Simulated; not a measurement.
Geometry relaxation, with input and output: Si₃H₇ (charge +1)

System: Si₃H₇, charge +1.
Method: RKS PBE0-D4/def2-TZVP.

Figures and captions count atoms from 1; the log counts them from 0 in places.

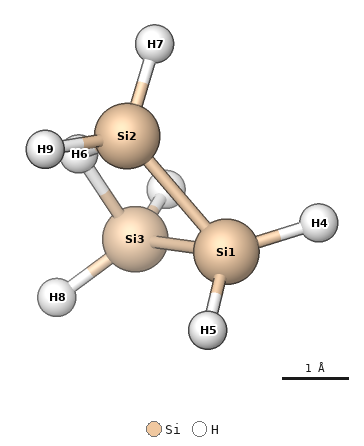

Figure 1. The structure as given in the input (ball-and-stick view, seen at a tilt; atoms are numbered from 1 in the order of the input). Bond lengths as drawn: H–Si 1.49 to 1.70 Å and Si–Si 2.34 Å.

## Results in brief

```tsv
quantity	value
outcome	converged
total energy	−23729.3220 eV
mean-field energy	−23729.1500 eV
dispersion energy	−0.1720 eV
SCF solution under orbital rotations	stable
largest force (length of the vector) at the end	0.002 eV/Å
hardware	2 threads of Intel Xeon, 15 GiB of memory available, shared host
wall time	17 s (CPU time 32 s)
peak memory	0.36 GiB
```

## Input
```yaml
crystal:
  periodic: [false, false, false]
  atoms:
    - {symbol: Si, position_ang: [-1.448321, -0.101763, -0.351539]}
    - {symbol: Si, position_ang: [-0.066579, 1.776960, -0.529353]}
    - {symbol: Si, position_ang: [0.776185, -0.701673, 0.049832]}
    - {symbol: H, position_ang: [-2.307199, -0.111419, 0.868546]}
    - {symbol: H, position_ang: [-1.982995, -0.588713, -1.656517]}
    - {symbol: H, position_ang: [1.333946, 0.878878, -0.202110]}
    - {symbol: H, position_ang: [0.092849, 2.699148, 0.637824]}
    - {symbol: H, position_ang: [1.603531, -1.306710, -1.039335]}
    - {symbol: H, position_ang: [0.389393, 2.253679, -1.870411]}
    - {symbol: H, position_ang: [1.282196, -0.797507, 1.454052]}
basis:
  gaussian: {orbitals: def2-TZVP}
total_charge: 1
hamiltonian: {xc: pbe0, dispersion: d4}
relax: {f_tol: 0.005, max_steps: 200}
```

Launched with:
```bash
dft run in.yaml --threads 2 --pin off --events-out ev --progress --plain --max-ram 4352MiB
```

## What the program printed
```
Functional definition: PBE0
  name "PBE0"
  cite "Adamo & Barone, J. Chem. Phys. 110, 6158 (1999) doi:10.1063/1.478522"
  cite "Perdew, Burke & Ernzerhof, Phys. Rev. Lett. 77, 3865 (1996) doi:10.1103/PhysRevLett.77.3865"
  parent pbe
  parameter a = 0.25
  parameter kappa = 0.804
  parameter beta = 0.06672455060314922
  exchange = (1 - a)*pbe_x(kappa = kappa, mu = beta*pi^2/3) + a*exact_x
  correlation = pbe_c(beta = beta)
1112 factors; their error is unknown
mean field evaluation 1: about -23727.7633 eV, gradient 1.9e1 eV
mean field evaluation 2: about -23728.1451 eV, gradient 1.6e1 eV
mean field evaluation 4: about -23729.0291 eV, gradient 2.1e-1 eV
mean field evaluation 8: about -23729.1261 eV, gradient 2.4e-2 eV
mean field -23729.12614529 eV, -872.0293016599 hartree, gradient 7.8e-5 eV, S^2 0.000000; 0 other end points of the search recorded, 0 dependent functions left out
the calculation of the forces begins
reference -23729.12618435 eV, -872.0293030956 hartree; 24, 24 occupied and 129, 129 virtual orbitals, 1112 factors
relax step   1: F+E_penalty+E_count = -23729.29761316 eV  Δ(F+E_penalty+E_count) = +0.000e0 eV  max|allowed force component| = 3.294e-1 eV/Å  Δτ_max = 0.0000 Å  (22 SCF iters, accepted)
these checks for a lower state are left out or cut short: starts, cluster_reference, orbital_swaps, neighbouring_geometries, increment
1112 factors; their error is unknown
mean field evaluation 16: about -23729.1487 eV, gradient 1.3e-1 eV
mean field -23729.14867538 eV, -872.0301296256 hartree, gradient 1.7e-5 eV, S^2 0.000000; 0 other end points of the search recorded, 0 dependent functions left out
the calculation of the forces begins
reference -23729.14871438 eV, -872.0301310587 hartree; 24, 24 occupied and 129, 129 virtual orbitals, 1112 factors
relax step   2: F+E_penalty+E_count = -23729.32051281 eV  Δ(F+E_penalty+E_count) = -2.290e-2 eV  max|allowed force component| = 7.593e-2 eV/Å  Δτ_max = 0.0203 Å  (26 SCF iters, accepted)
these checks for a lower state are left out or cut short: starts, cluster_reference, orbital_swaps, neighbouring_geometries, increment
1112 factors; their error is unknown
mean field -23729.14983770 eV, -872.0301723399 hartree, gradient 1.7e-5 eV, S^2 0.000000; 0 other end points of the search recorded, 0 dependent functions left out
the calculation of the forces begins
reference -23729.14987665 eV, -872.0301737714 hartree; 24, 24 occupied and 129, 129 virtual orbitals, 1112 factors
relax step   3: F+E_penalty+E_count = -23729.32188222 eV  Δ(F+E_penalty+E_count) = -1.369e-3 eV  max|allowed force component| = 9.845e-3 eV/Å  Δτ_max = 0.0128 Å  (26 SCF iters, accepted)
these checks for a lower state are left out or cut short: starts, cluster_reference, orbital_swaps, neighbouring_geometries, increment
1112 factors; their error is unknown
mean field evaluation 32: about -23729.1499 eV, gradient 2.1e-5 eV
mean field -23729.14988373 eV, -872.0301740315 hartree, gradient 2.1e-5 eV, S^2 0.000000; 0 other end points of the search recorded, 0 dependent functions left out
the calculation of the forces begins
reference -23729.14992268 eV, -872.0301754629 hartree; 24, 24 occupied and 129, 129 virtual orbitals, 1112 factors
relax step   4: F+E_penalty+E_count = -23729.32192368 eV  Δ(F+E_penalty+E_count) = -4.146e-5 eV  max|allowed force component| = 3.942e-3 eV/Å  Δτ_max = 0.0035 Å  (21 SCF iters, accepted)
these checks for a lower state are left out or cut short: starts, cluster_reference, orbital_swaps, neighbouring_geometries, increment
1112 factors; their error is unknown
mean field -23729.14991333 eV, -872.0301751193 hartree, gradient 1.1e-5 eV, S^2 0.000000; 0 other end points of the search recorded, 0 dependent functions left out
the calculation of the forces begins
reference -23729.14995228 eV, -872.0301765507 hartree; 24, 24 occupied and 129, 129 virtual orbitals, 1112 factors
relax step   5: F+E_penalty+E_count = -23729.32194855 eV  Δ(F+E_penalty+E_count) = -2.486e-5 eV  max|allowed force component| = 2.648e-3 eV/Å  Δτ_max = 0.0024 Å  (21 SCF iters, accepted)
these checks for a lower state are left out or cut short: starts, cluster_reference, orbital_swaps, neighbouring_geometries, increment
1112 factors; their error is unknown
mean field -23729.14996474 eV, -872.0301770087 hartree, gradient 1.7e-5 eV, S^2 0.000000; 0 other end points of the search recorded, 0 dependent functions left out
the calculation of the forces begins
reference -23729.15000370 eV, -872.0301784403 hartree; 24, 24 occupied and 129, 129 virtual orbitals, 1112 factors
relax step   6: F+E_penalty+E_count = -23729.32199374 eV  Δ(F+E_penalty+E_count) = -4.519e-5 eV  max|allowed force component| = 2.257e-3 eV/Å  Δτ_max = 0.0100 Å  (26 SCF iters, accepted)
```

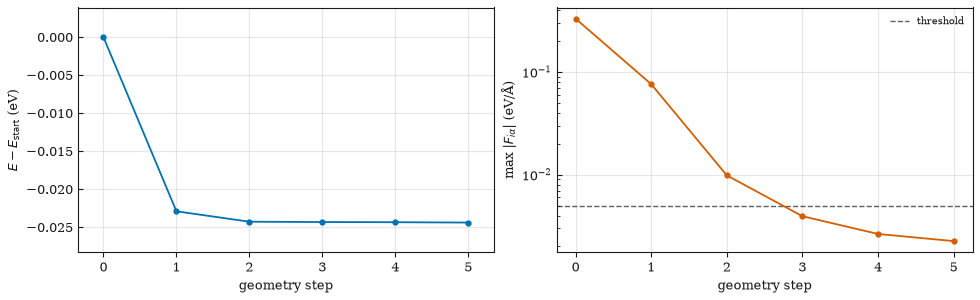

Figure 2. Progress of the relaxation, step by step (the first geometry is step 0 here and step 1 in the log).

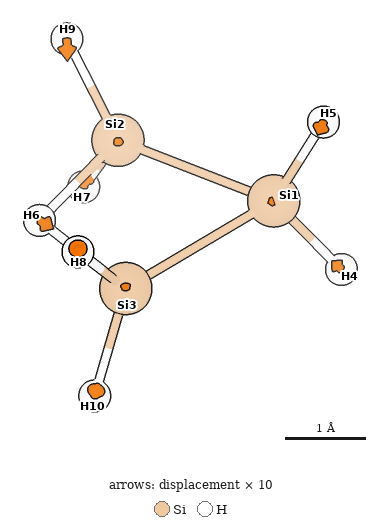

Figure 3. The starting structure with the displacements as orange arrows, magnified 10 times (ball-and-stick view, seen at a tilt). The two geometries are laid on each other by the best rigid fit. The largest move after the best rigid fit is that of H9, 0.032 Å. Largest moves by element: H 0.032 Å, Si 0.010 Å. Distances before and after: Si2–H7 1.496 → 1.477 Å, Si2–H6 1.696 → 1.677 Å, Si3–H6 1.695 → 1.677 Å, Si1–H4 1.492 → 1.474 Å. The energy falls by 0.024 eV in 5 geometry steps. The largest force component goes from 0.33 to 0.0023 eV/Å. (Atoms are counted from 1 in the order of the input.)

```
1112 factors; their error is unknown
mean field -23729.14996474 eV, -872.0301770087 hartree, gradient 1.7e-5 eV, S^2 0.000000; 1 other end points of the search recorded, 0 dependent functions left out
the calculation of the forces begins
reference -23729.15000370 eV, -872.0301784403 hartree; 24, 24 occupied and 129, 129 virtual orbitals, 1112 factors
Total energy: -23729.32203269 eV, -872.0365003893 hartree
Atom 0 at    -1.440202    -0.098900    -0.348191 Å, force     0.002257     0.001008     0.000332 eV/Å
Atom 1 at    -0.064217     1.767306    -0.527297 Å, force    -0.000729     0.001805    -0.001372 eV/Å
Atom 2 at     0.773408    -0.692458     0.046427 Å, force     0.000677    -0.002068     0.000269 eV/Å
Atom 3 at    -2.294408    -0.109017     0.853353 Å, force     0.001087    -0.000245     0.000010 eV/Å
Atom 4 at    -1.976372    -0.581757    -1.633881 Å, force     0.000757     0.000910     0.000805 eV/Å
Atom 5 at     1.315052     0.877458    -0.184829 Å, force    -0.001648    -0.000328     0.000348 eV/Å
Atom 6 at     0.087475     2.695678     0.611044 Å, force    -0.000659    -0.001610    -0.001334 eV/Å
Atom 7 at     1.593306    -1.278666    -1.032838 Å, force    -0.001070     0.000971     0.001198 eV/Å
Atom 8 at     0.398278     2.229937    -1.851202 Å, force     0.000196    -0.000840     0.001589 eV/Å
Atom 9 at     1.280686    -0.808701     1.428404 Å, force    -0.000869     0.000397    -0.001846 eV/Å
Dipole moment:     0.092835     0.032895     0.005636 e Å
```

## Trajectory as extended XYZ (Å, eV, eV/Å), 6 frames, from step=1 to step=6
```
10
Properties=species:S:1:pos:R:3:forces:R:3 step=1 energy=-23729.29761
Si   -1.4483   -0.1018   -0.3515   -0.0455  -0.0149   0.0101
Si   -0.0666    1.7770   -0.5294    0.1608   0.0747   0.0301
Si    0.7762   -0.7017    0.0498    0.1836   0.0422   0.0087
H    -2.3072   -0.1114    0.8685    0.1698  -0.0050  -0.2819
H    -1.9830   -0.5887   -1.6565    0.0984   0.1020   0.2932
H     1.3339    0.8789   -0.2021   -0.1702  -0.0516  -0.0059
H     0.0928    2.6991    0.6378   -0.0329  -0.1960  -0.2892
H     1.6035   -1.3067   -1.0393   -0.1748   0.1295   0.2644
H     0.3894    2.2537   -1.8704   -0.0897  -0.0857   0.2998
H     1.2822   -0.7975    1.4541   -0.0995   0.0047  -0.3294
10
Properties=species:S:1:pos:R:3:forces:R:3 step=2 energy=-23729.32051
Si   -1.4393   -0.0985   -0.3489   -0.0637  -0.0247  -0.0073
Si   -0.0666    1.7712   -0.5278    0.0623   0.0394   0.0051
Si    0.7738   -0.6968    0.0470    0.0733   0.0096   0.0142
H    -2.2994   -0.1108    0.8535    0.0474   0.0011  -0.0605
H    -1.9762   -0.5827   -1.6384    0.0277   0.0260   0.0647
H     1.3178    0.8747   -0.2016   -0.0311  -0.0109   0.0035
H     0.0918    2.6938    0.6201   -0.0091  -0.0552  -0.0618
H     1.5993   -1.2994   -1.0249   -0.0513   0.0395   0.0519
H     0.3902    2.2500   -1.8525   -0.0246  -0.0333   0.0662
H     1.2815   -0.8005    1.4345   -0.0307   0.0084  -0.0759
10
Properties=species:S:1:pos:R:3:forces:R:3 step=3 energy=-23729.32188
Si   -1.4401   -0.0992   -0.3497   -0.0010   0.0010   0.0054
Si   -0.0639    1.7668   -0.5268    0.0004   0.0029  -0.0004
Si    0.7731   -0.6916    0.0474    0.0028  -0.0031  -0.0055
H    -2.2961   -0.1115    0.8504    0.0007   0.0025   0.0036
H    -1.9759   -0.5809   -1.6359    0.0044  -0.0007  -0.0032
H     1.3180    0.8753   -0.1980   -0.0098  -0.0022   0.0015
H     0.0940    2.6858    0.6180   -0.0024   0.0041   0.0009
H     1.5930   -1.2883   -1.0257    0.0023  -0.0005  -0.0025
H     0.3915    2.2396   -1.8492    0.0027  -0.0010  -0.0028
H     1.2792   -0.7951    1.4306    0.0000  -0.0030   0.0029
10
Properties=species:S:1:pos:R:3:forces:R:3 step=4 energy=-23729.32192
Si   -1.4396   -0.0988   -0.3486   -0.0008  -0.0009  -0.0025
Si   -0.0645    1.7677   -0.5269   -0.0009  -0.0034  -0.0007
Si    0.7734   -0.6928    0.0466   -0.0032   0.0024   0.0018
H    -2.2952   -0.1099    0.8518   -0.0012  -0.0008   0.0014
H    -1.9732   -0.5809   -1.6355   -0.0030  -0.0004  -0.0008
H     1.3155    0.8748   -0.1969    0.0039   0.0020   0.0036
H     0.0917    2.6882    0.6170    0.0008   0.0027   0.0004
H     1.5938   -1.2882   -1.0269    0.0007   0.0009  -0.0026
H     0.3925    2.2388   -1.8495    0.0012  -0.0005  -0.0018
H     1.2787   -0.7981    1.4299    0.0025  -0.0020   0.0012
10
Properties=species:S:1:pos:R:3:forces:R:3 step=5 energy=-23729.32195
Si   -1.4399   -0.0988   -0.3486   -0.0002  -0.0004  -0.0012
Si   -0.0645    1.7676   -0.5270    0.0000  -0.0013  -0.0002
Si    0.7733   -0.6927    0.0467   -0.0009   0.0011   0.0005
H    -2.2952   -0.1101    0.8521   -0.0004  -0.0002   0.0004
H    -1.9740   -0.5809   -1.6354   -0.0015  -0.0003   0.0004
H     1.3155    0.8754   -0.1946    0.0019   0.0010   0.0026
H     0.0912    2.6896    0.6158   -0.0002   0.0013  -0.0006
H     1.5936   -1.2865   -1.0279   -0.0001   0.0013  -0.0013
H     0.3935    2.2372   -1.8499    0.0007  -0.0012  -0.0005
H     1.2794   -0.8000    1.4298    0.0007  -0.0014  -0.0001
10
Properties=species:S:1:pos:R:3:forces:R:3 step=6 energy=-23729.32199
Si   -1.4402   -0.0989   -0.3482    0.0023   0.0010   0.0003
Si   -0.0642    1.7673   -0.5273   -0.0007   0.0018  -0.0014
Si    0.7734   -0.6925    0.0464    0.0007  -0.0021   0.0003
H    -2.2944   -0.1090    0.8534    0.0011  -0.0002   0.0000
H    -1.9764   -0.5818   -1.6339    0.0008   0.0009   0.0008
H     1.3151    0.8775   -0.1848   -0.0016  -0.0003   0.0003
H     0.0875    2.6957    0.6110   -0.0007  -0.0016  -0.0013
H     1.5933   -1.2787   -1.0328   -0.0011   0.0010   0.0012
H     0.3983    2.2299   -1.8512    0.0002  -0.0008   0.0016
H     1.2807   -0.8087    1.4284   -0.0009   0.0004  -0.0018
```
